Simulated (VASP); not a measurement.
# Bands of As along high-symmetry lines

Arsenolamprite (As) in the orthorhombic space group Cmce, with a = 3.745 Å, b = 11.286 Å and c = 4.586 Å. The bands below were calculated in VASP with the PBEsol functional (9 × 7 × 9 k-points). Zero is the Fermi level.

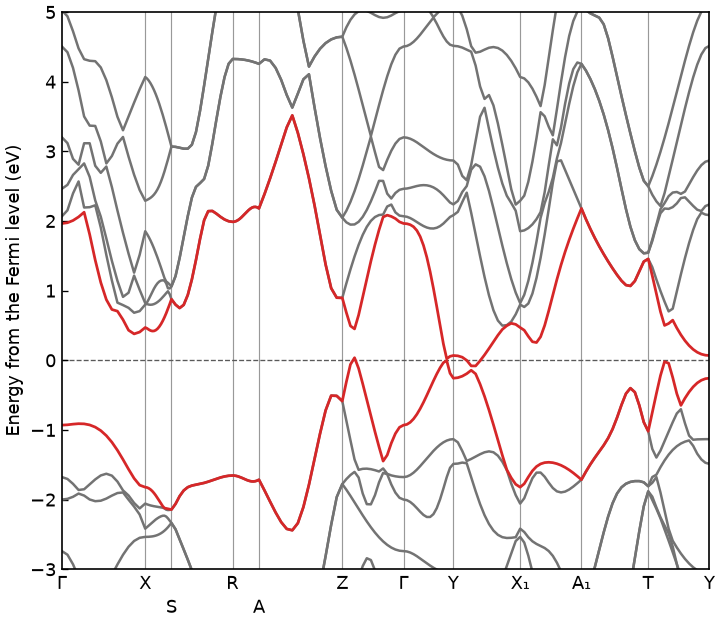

There is no gap: two bands pass through the Fermi level on the path. The bands overlap by only 0.12 eV, and PBEsol tends to make gaps too small, so the real material may have a small gap. The lowest of them runs from −2.44 eV between A and Z (about 40 % of the way from A) to 0.04 eV between Z and Γ (about 20 % of the way from Z). Another, higher up, runs from −0.08 eV between Y and X₁ (about 33 % of the way from Y) to 3.52 eV between A and Z (about 40 % of the way from A). The run leaves out spin–orbit coupling, which splits some of these bands by up to a few tenths of an eV. As normally takes another structure (R3̄m).

The underlying crystal structure is not the ambient form of As, or its cell was measured under non-ambient conditions.

Measured cost: 47 s on 4 MPI ranks of AMD EPYC 7R43 (Zen 3), shared host (VASP, SCF and bands, PBEsol, As, 4 atoms, k-mesh 9×7×9, cutoff 400 eV).
